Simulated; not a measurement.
**Geometry relaxation of Al$_{15}$Ru$_{16}$Pb (part 1 of 3)**

- system: Al$_{15}$Ru$_{16}$Pb (slab, 32 atoms in the cell)
- method: DFT PBE, scalar-relativistic, plane waves, PAW, no spin polarisation

The structure derives from an entry of the Crystallography Open Database. The input holds or restrains some coordinates. Forces given for the steps count only the free coordinates. It belongs to a series of runs on one base structure; here: Pb in place of Al, atoms relaxed. Figures and captions count atoms from 1; the log counts them from 0 in places.

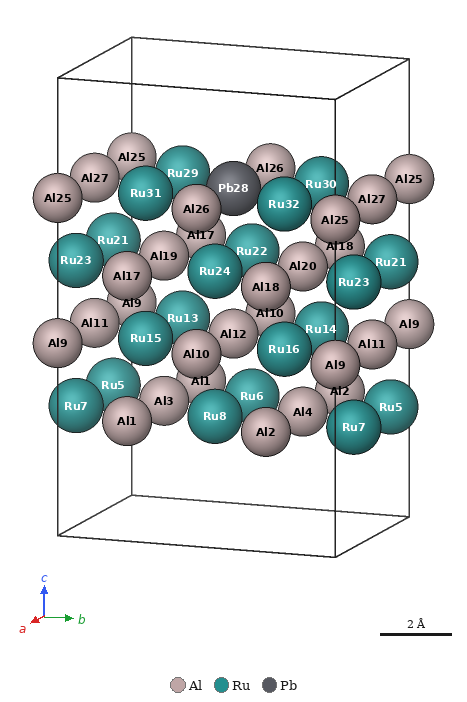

*The input geometry (spheres-only view of the cell of the calculation, with the vacuum cut short, seen slightly off an axis; atoms are numbered from 1 in the order of the input). An atom can appear more than once, as a periodic image.*

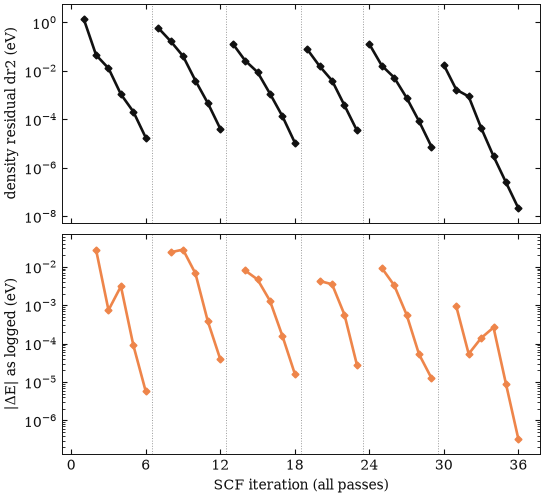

*Convergence of the self-consistent field: density residual dr2 and size of the energy change against the SCF iteration. The dotted lines part the SCF passes of the relaxation: geometry steps, rejected trials and re-solves on a re-selected basis.*

The 6 passes take 5 to 7 iterations each, 36 in all.

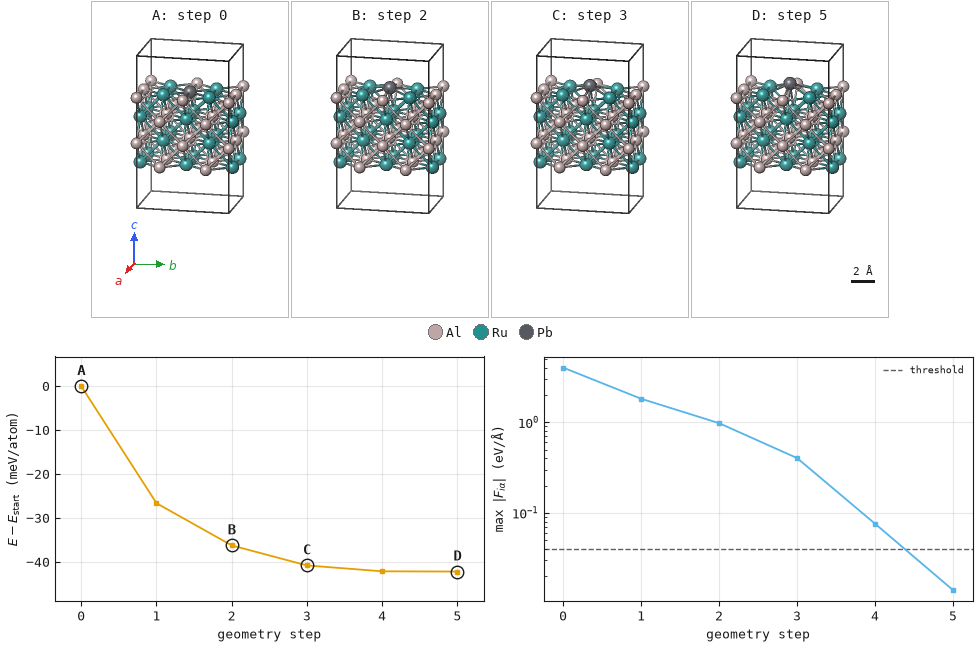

*Frames of the restrained relaxation (ball-and-stick view of the cell of the calculation, with the vacuum cut short (origin shifted), seen slightly off an axis) above the curves, on which the letters mark them (the first geometry is step 0 here and step 1 in the log).*

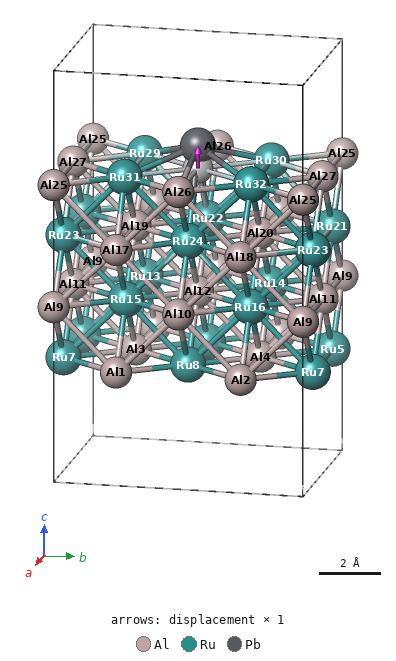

*Start (faint) and end (solid) with the displacements as pink arrows, at true length (ball-and-stick view of the cell of the calculation, with the vacuum cut short (origin shifted), seen slightly off an axis).*

The atom that moves furthest is Pb28 (0.78 Å). By element the largest moves are Pb 0.78 Å, Ru 0.06 Å, Al 0.04 Å. The lattice vectors keep their values. Among the contacts that change: Ru22–Pb28 2.591 → 3.240 Å, Pb28–Ru29 2.591 → 2.761 Å, Al26–Pb28 2.992 → 3.097 Å, Ru29–Ru31 2.992 → 3.077 Å. Over 5 geometry steps the energy falls by 42.2 meV per atom. The largest force component goes from 4 to 0.014 eV/Å. (Atoms are counted from 1 in the order of the input.)

The input that produced these results follows, with the program's output.

**Input**
```yaml
crystal:
  lattice:
    - [5.9832, 0.0, 0.0]
    - [0.0, 8.46152258, 0.0]
    - [0.0, 0.0, 23.346141805]
  atoms:
    - { symbol: Al, position: [0.0, 0.25, 0.364085855] }
    - { symbol: Al, position: [0.0, 0.75, 0.364085855] }
    - { symbol: Al, position: [0.5, 0.25, 0.364085855] }
    - { symbol: Al, position: [0.5, 0.75, 0.364085855] }
    - { symbol: Ru, position: [0.25, 0.0, 0.364085855] }
    - { symbol: Ru, position: [0.25, 0.5, 0.364085855] }
    - { symbol: Ru, position: [0.75, 0.0, 0.364085855] }
    - { symbol: Ru, position: [0.75, 0.5, 0.364085855] }
    - { symbol: Al, position: [0.0, 0.0, 0.4546952815] }
    - { symbol: Al, position: [0.0, 0.5, 0.4546952815] }
    - { symbol: Al, position: [0.5, 0.0, 0.4546952815] }
    - { symbol: Al, position: [0.5, 0.5, 0.4546952815] }
    - { symbol: Ru, position: [0.25, 0.25, 0.4546952815] }
    - { symbol: Ru, position: [0.25, 0.75, 0.4546952815] }
    - { symbol: Ru, position: [0.75, 0.25, 0.4546952815] }
    - { symbol: Ru, position: [0.75, 0.75, 0.4546952815] }
    - { symbol: Al, position: [0.0, 0.25, 0.5453047185] }
    - { symbol: Al, position: [0.0, 0.75, 0.5453047185] }
    - { symbol: Al, position: [0.5, 0.25, 0.5453047185] }
    - { symbol: Al, position: [0.5, 0.75, 0.5453047185] }
    - { symbol: Ru, position: [0.25, 0.0, 0.5453047185] }
    - { symbol: Ru, position: [0.25, 0.5, 0.5453047185] }
    - { symbol: Ru, position: [0.75, 0.0, 0.5453047185] }
    - { symbol: Ru, position: [0.75, 0.5, 0.5453047185] }
    - { symbol: Al, position: [0.0, 0.0, 0.635914145] }
    - { symbol: Al, position: [0.0, 0.5, 0.635914145] }
    - { symbol: Al, position: [0.5, 0.0, 0.635914145] }
    - { symbol: Pb, position: [0.5, 0.5, 0.635914145] }
    - { symbol: Ru, position: [0.25, 0.25, 0.635914145] }
    - { symbol: Ru, position: [0.25, 0.75, 0.635914145] }
    - { symbol: Ru, position: [0.75, 0.25, 0.635914145] }
    - { symbol: Ru, position: [0.75, 0.75, 0.635914145] }
basis:
  ecutwfc: 420.0
  fft_grid_basis: typed
kpoints:
  mp_grid: { grid: [5, 3, 1] }
hamiltonian:
  xc: pbe
  pseudopotentials: { kind: paw }
scf:
  occupations: { method: gaussian, width: 0.1 }
output:
  forces: true
  eigenvalues: true
efield:
  axis: 3
  dipole_correction: true
  ramp_width: 0.04
relax:
  adjacent_minimum: "off"
  f_tol: 0.04
  max_steps: 40
  constraints: [{ sites: [0, 1, 2, 3, 4, 5, 6, 7, 8, 9, 10, 11, 12, 13, 14, 15] }]
```

Launch command:
```bash
dft run input.yaml --threads 4 --pin off --max-ram 8847MiB --backend cpu --events-out ev --progress --plain --runs-dir out
```

**Log**
```
Engine: dft, aarch64-unknown-linux-gnu
Pseudopotentials: kind: paw
Pseudopotential: Al, paw, valence charge 3, recommended cutoff 420 eV (normal), Al.paw
Pseudopotential: Ru, paw, valence charge 16, recommended cutoff 420 eV (normal), Ru.paw
Pseudopotential: Pb, paw, valence charge 14, recommended cutoff 420 eV (normal), Pb.paw
Functional definition: PBE
  parameter kappa = 0.804
  parameter beta = 0.06672455060314922
  exchange = pbe_x(kappa = kappa, mu = beta*pi^2/3)
  correlation = pbe_c(beta = beta)
Crystal: 32 atoms, lattice volume = 1181.945 Å³
Basis set: ecut = 420 eV, 23009 PW (Γ), exchange–correlation on 80×120×320 points (8 copies of the dense FFT grid, shifted against one another)
Bands: 190, of which v1, the nominal top of the filled ones, is band 158 counted from 1 (157 counted from 0)
Symmetry: 4 space group operations
Space group: Pmm2 (ITA 25), of the structure as read, at distance tolerance 1.1e-4 Å
k-points: 6 of 15
Non-local potential: Al, projectors of the file, l = 0: 2, l = 1: 2, l = 2: 1
Non-local potential: Ru, projectors of the file, l = 0: 3, l = 1: 2, l = 2: 2, l = 3: 1
Non-local potential: Pb, projectors of the file, l = 0: 2, l = 1: 2, l = 2: 2, l = 3: 2
PAW form: soft (Blöchl's): semilocal exchange-correlation on the pseudo side does not see the compensation charge
PAW one-centre angular grid: Al, 110 points (default); XC on 64 Gauss nodes
PAW one-centre angular grid: Ru, 590 points (default); XC on 64 Gauss nodes
PAW one-centre angular grid: Pb, 590 points (default); XC on 64 Gauss nodes
Initial density: superposition of atomic densities (neutral atoms: chi_scale 0, normalization atom), corrected by the library's trained network
Initial wavefunctions: pseudopotential atomic-orbital guess
Functional: x = pbe(κ = 0.804, μ = 0.2195149727645171), c = pbe(β = 0.06672455060314922)
SCF iter   1: F=—  HF=-114032.361900 eV  |F-HF|=—  |Δ(HF+E_count)|=         —  Δρ=5.79e-3  dr2=1.42e0  ethr=1.77e-3  p=0.012 e·Å  D=1.86e-3 V/Å  ΔV_dip=-0.04 eV  dr2_dipole=2.56e-1  V_vac-E_F(+/−)=4.62/4.66 eV  ⟨swp⟩=8.0  Hψ=5390  notcnv=0  defer=20
efield: sawtooth ramp at fractional position 0.9800 (placed from the atoms, in the widest stretch of the axis that holds none; the zero of the levels goes with the place), width 0.0400; the density the first Hamiltonian is built on has a dipole p = 0.012 e·Å; the dipole correction subtracts the counter field D = 1.86e-3 V/Å, which shifts the + side's vacuum level by -0.04 eV against the − side's; the planar-averaged density in the ramp window peaks in size at 8.4e-6 e/Å³
preconditioner: auto → LDOS  [metal: Δε(μ)=0.026 eV  Ē_g=5.809 eV  σ=0.100 eV  W_gap=0.14  n_scr=196 (ndim 8)  ℏωp=14.8 eV  f_vac=0.556  D(μ)=33.42/eV (n_scr^D=222)  β→1.0]
SCF iter   2: F=—  HF=-114032.334276 eV  |F-HF|=—  |Δ(HF+E_count)|=   2.76e-2  Δρ=2.55e-3  dr2=4.51e-2  ethr=4.49e-4  p=0.024 e·Å  D=3.66e-3 V/Å  ΔV_dip=-0.09 eV  dr2_dipole=2.07e-4  V_vac-E_F(+/−)=4.59/4.68 eV  ⟨swp⟩=2.0  Hψ=1334  notcnv=0  defer=72
SCF iter   3: F=—  HF=-114032.333533 eV  |F-HF|=—  |Δ(HF+E_count)|=   7.43e-4  Δρ=1.37e-3  dr2=1.28e-2  ethr=1.43e-5  p=0.026 e·Å  D=4.03e-3 V/Å  ΔV_dip=-0.09 eV  dr2_dipole=1.05e-6  V_vac-E_F(+/−)=4.59/4.68 eV  ⟨swp⟩=2.8  Hψ=2477  notcnv=0  defer=72
SCF iter   4: F=—  HF=-114032.330429 eV  |F-HF|=—  |Δ(HF+E_count)|=   3.10e-3  Δρ=3.62e-4  dr2=1.08e-3  ethr=4.05e-6  p=0.028 e·Å  D=4.35e-3 V/Å  ΔV_dip=-0.10 eV  dr2_dipole=2.17e-5  V_vac-E_F(+/−)=4.59/4.69 eV  ⟨swp⟩=2.3  Hψ=1860  notcnv=0  defer=72
SCF iter   5: F=—  HF=-114032.330338 eV  |F-HF|=—  |Δ(HF+E_count)|=   9.07e-5  Δρ=8.61e-5  dr2=2.07e-4  ethr=3.43e-7  p=0.029 e·Å  D=4.49e-3 V/Å  ΔV_dip=-0.10 eV  dr2_dipole=5.52e-7  V_vac-E_F(+/−)=4.58/4.69 eV  ⟨swp⟩=2.0  Hψ=1675  notcnv=0  defer=72
SCF iter   6: F=-114032.330323 eV  HF=-114032.330333 eV  |F-HF|=9.77e-6  |Δ(HF+E_count)|=   5.69e-6  Δρ=2.78e-5  dr2=1.75e-5  ethr=1.27e-8  p=0.030 e·Å  D=4.59e-3 V/Å  ΔV_dip=-0.11 eV  dr2_dipole=5.10e-7  V_vac-E_F(+/−)=4.58/4.69 eV  ⟨swp⟩=19.5  Hψ=6607  notcnv=0
SCF 1 converged in 6 iterations: F = -114032.330323 eV  dr2 = 1.75e-5
  greatest PAW one-centre occupation: 0.999 electrons in one spin orbital (limit 2), on the Ru atom at site 30 (counted from 0), in its partial waves of l = 0
relax step   1: F+E_penalty+E_count = -114032.33032299 eV  Δ(F+E_penalty+E_count) = +0.000e0 eV  max|allowed force component| = 4.010e0 eV/Å  Δτ_max = 0.0000 Å  (6 SCF iters, dr2 threshold 4.00e-5 eV, accepted)
Initial density: handed on by an earlier stage of this run
Initial wavefunctions: those handed on with the density
iter 1 solved again at ethr=1.88e-4 eV; its pass at ethr=3.10e-3 eV (dr2=5.92e-1 eV) is discarded
SCF iter   1: F=—  HF=-114033.240929 eV  |F-HF|=—  |Δ(HF+E_count)|=         —  Δρ=4.87e-3  dr2=5.96e-1  ethr=1.88e-4  p=0.030 e·Å  D=4.59e-3 V/Å  ΔV_dip=-0.11 eV  dr2_dipole=2.09e-2  V_vac-E_F(+/−)=4.58/4.68 eV  ⟨swp⟩=2.0  Hψ=4395  notcnv=0  defer=85
efield: sawtooth ramp at fractional position 0.9800 (handed on by an earlier solve), width 0.0400; the density the first Hamiltonian is built on has a dipole p = 0.030 e·Å; the dipole correction subtracts the counter field D = 4.59e-3 V/Å, which shifts the + side's vacuum level by -0.11 eV against the − side's; the planar-averaged density in the ramp window peaks in size at 2.2e-6 e/Å³
preconditioner: auto → LDOS  [metal: Δε(μ)=0.013 eV  Ē_g=5.774 eV  σ=0.100 eV  W_gap=0.07  n_scr=196 (ndim 8)  ℏωp=14.8 eV  f_vac=0.555  D(μ)=34.62/eV (n_scr^D=254)  β→1.0]
SCF iter   2: F=—  HF=-114033.217105 eV  |F-HF|=—  |Δ(HF+E_count)|=   2.38e-2  Δρ=2.63e-3  dr2=1.69e-1  ethr=1.88e-4  p=0.023 e·Å  D=3.57e-3 V/Å  ΔV_dip=-0.08 eV  dr2_dipole=4.12e-3  V_vac-E_F(+/−)=4.61/4.69 eV  ⟨swp⟩=2.2  Hψ=1693  notcnv=0  defer=85
SCF iter   3: F=—  HF=-114033.189134 eV  |F-HF|=—  |Δ(HF+E_count)|=   2.80e-2  Δρ=1.07e-3  dr2=4.08e-2  ethr=5.36e-5  p=0.030 e·Å  D=4.60e-3 V/Å  ΔV_dip=-0.11 eV  dr2_dipole=5.85e-5  V_vac-E_F(+/−)=4.58/4.69 eV  ⟨swp⟩=2.8  Hψ=1892  notcnv=0  defer=85
SCF iter   4: F=—  HF=-114033.182451 eV  |F-HF|=—  |Δ(HF+E_count)|=   6.68e-3  Δρ=3.46e-4  dr2=3.95e-3  ethr=1.30e-5  p=0.029 e·Å  D=4.40e-3 V/Å  ΔV_dip=-0.10 eV  dr2_dipole=3.35e-6  V_vac-E_F(+/−)=4.59/4.69 eV  ⟨swp⟩=2.2  Hψ=1699  notcnv=0  defer=98
SCF iter   5: F=—  HF=-114033.182074 eV  |F-HF|=—  |Δ(HF+E_count)|=   3.77e-4  Δρ=1.26e-4  dr2=4.64e-4  ethr=1.25e-6  p=0.028 e·Å  D=4.26e-3 V/Å  ΔV_dip=-0.10 eV  dr2_dipole=2.56e-8  V_vac-E_F(+/−)=4.59/4.69 eV  ⟨swp⟩=2.7  Hψ=1640  notcnv=0  defer=98
SCF iter   6: F=-114033.182094 eV  HF=-114033.182113 eV  |F-HF|=1.89e-5  |Δ(HF+E_count)|=   3.92e-5  Δρ=4.18e-5  dr2=4.10e-5  ethr=3.17e-8  p=0.027 e·Å  D=4.20e-3 V/Å  ΔV_dip=-0.10 eV  dr2_dipole=1.26e-6  V_vac-E_F(+/−)=4.59/4.69 eV  ⟨swp⟩=15.7  Hψ=6227  notcnv=0
SCF 2 converged in 6 iterations: F = -114033.182094 eV  dr2 = 4.10e-5
[... from here on the iterations of each SCF are left out, up to the last one ...]
relax step   2: F+E_penalty+E_count = -114033.18209404 eV  Δ(F+E_penalty+E_count) = -8.518e-1 eV  max|allowed force component| = 1.818e0 eV/Å  Δτ_max = 0.1949 Å  (6 SCF iters, dr2 threshold 1.00e-4 eV, accepted)
efield: sawtooth ramp at fractional position 0.9800 (handed on by an earlier solve), width 0.0400; the density the first Hamiltonian is built on has a dipole p = 0.027 e·Å; the dipole correction subtracts the counter field D = 4.20e-3 V/Å, which shifts the + side's vacuum level by -0.10 eV against the − side's; the planar-averaged density in the ramp window peaks in size at 2.2e-6 e/Å³
preconditioner: auto → LDOS  [metal: Δε(μ)=0.016 eV  Ē_g=5.760 eV  σ=0.100 eV  W_gap=0.09  n_scr=196 (ndim 8)  ℏωp=14.8 eV  f_vac=0.554  D(μ)=34.15/eV (n_scr^D=242)  β→1.0]
SCF 3 converged in 6 iterations: F = -114033.489370 eV  dr2 = 1.10e-5
relax step   3: F+E_penalty+E_count = -114033.48937019 eV  Δ(F+E_penalty+E_count) = -3.073e-1 eV  max|allowed force component| = 9.770e-1 eV/Å  Δτ_max = 0.1950 Å  (6 SCF iters, dr2 threshold 1.00e-4 eV, accepted)
efield: sawtooth ramp at fractional position 0.9800 (handed on by an earlier solve), width 0.0400; the density the first Hamiltonian is built on has a dipole p = 0.027 e·Å; the dipole correction subtracts the counter field D = 4.17e-3 V/Å, which shifts the + side's vacuum level by -0.10 eV against the − side's; the planar-averaged density in the ramp window peaks in size at 2.3e-6 e/Å³
preconditioner: auto → LDOS  [metal: Δε(μ)=0.018 eV  Ē_g=5.738 eV  σ=0.100 eV  W_gap=0.10  n_scr=196 (ndim 8)  ℏωp=14.8 eV  f_vac=0.552  D(μ)=34.09/eV (n_scr^D=242)  β→1.0]
SCF 4 converged in 5 iterations: F = -114033.635114 eV  dr2 = 3.48e-5
relax step   4: F+E_penalty+E_count = -114033.63511422 eV  Δ(F+E_penalty+E_count) = -1.457e-1 eV  max|allowed force component| = 4.025e-1 eV/Å  Δτ_max = 0.1954 Å  (5 SCF iters, dr2 threshold 1.00e-4 eV, accepted)
efield: sawtooth ramp at fractional position 0.9800 (handed on by an earlier solve), width 0.0400; the density the first Hamiltonian is built on has a dipole p = 0.035 e·Å; the dipole correction subtracts the counter field D = 5.41e-3 V/Å, which shifts the + side's vacuum level by -0.13 eV against the − side's; the planar-averaged density in the ramp window peaks in size at 2.2e-6 e/Å³
preconditioner: auto → LDOS  [metal: Δε(μ)=0.021 eV  Ē_g=5.702 eV  σ=0.100 eV  W_gap=0.12  n_scr=196 (ndim 8)  ℏωp=14.8 eV  f_vac=0.550  D(μ)=33.18/eV (n_scr^D=222)  β→1.0]
SCF 5 converged in 6 iterations: F = -114033.677804 eV  dr2 = 7.49e-6
relax step   5: F+E_penalty+E_count = -114033.67780396 eV  Δ(F+E_penalty+E_count) = -4.269e-2 eV  max|allowed force component| = 7.587e-2 eV/Å  Δτ_max = 0.1944 Å  (6 SCF iters, dr2 threshold 2.75e-5 eV, accepted)
```

Time and hardware: the PBE relaxation behind this (32 atoms in its input) took 4.6 min of wall time on 4 threads of Arm Neoverse V2, with a peak memory of 4.3 GiB. The host was shared, so the time is rough. The program was a development build.
